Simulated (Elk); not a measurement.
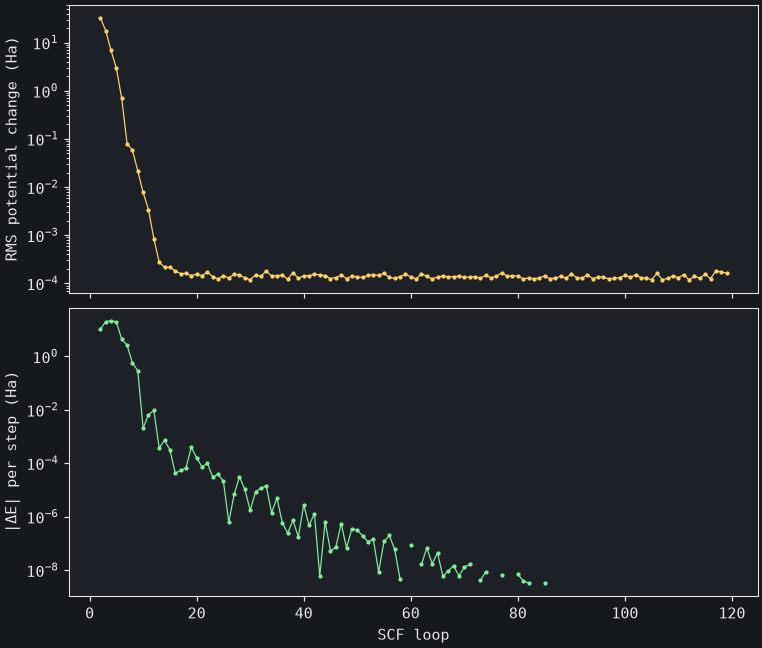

The plot shows the SCF loops of a calculation: RMS potential change, step-to-step change of the total energy. Energy differences below 3 × 10⁻⁹ Ha aren't drawn. The target for the potential change is 10⁻⁶ Ha, and the program also tests an averaged energy change.

Program: Elk.

```
tasks
  0
  110
  115

xctype
  20

rgkmax
  8.0

gmaxvr
  16.0

lmaxapw
  10

lmaxo
  7

lmaxi
  3

nrmtscf
  2.0

nempty
  8

epspot
  1e-06

epsengy
  1e-05

maxscl
  120

hmaxvr
  6.0

lradstp
  4

swidth
  0.001

tforce
  .true.

ptnucl
  .false.

sppath
  './'

avec
  6.16429553804 0.00000000000 0.00000000000
  0.00000000000 6.16429553804 0.00000000000
  0.00000000000 0.00000000000 6.16429553804

atoms
  2
  'Zr.in'
  1
  0.500000000000 0.500000000000 0.500000000000   0.000 0.000 0.000
  'Ru.in'
  1
  0.000000000000 0.000000000000 0.000000000000   0.000 0.000 0.000

ngridk
  10 10 10
```

**Did the calculation converge?**

The run gave up at step 120 without converging. The potential change stalls around 10⁻⁴ from about step 13 on.

The Elk run behind this (2 atoms in its input) lasted 4.4 min of wall time on one thread (processor not recorded).
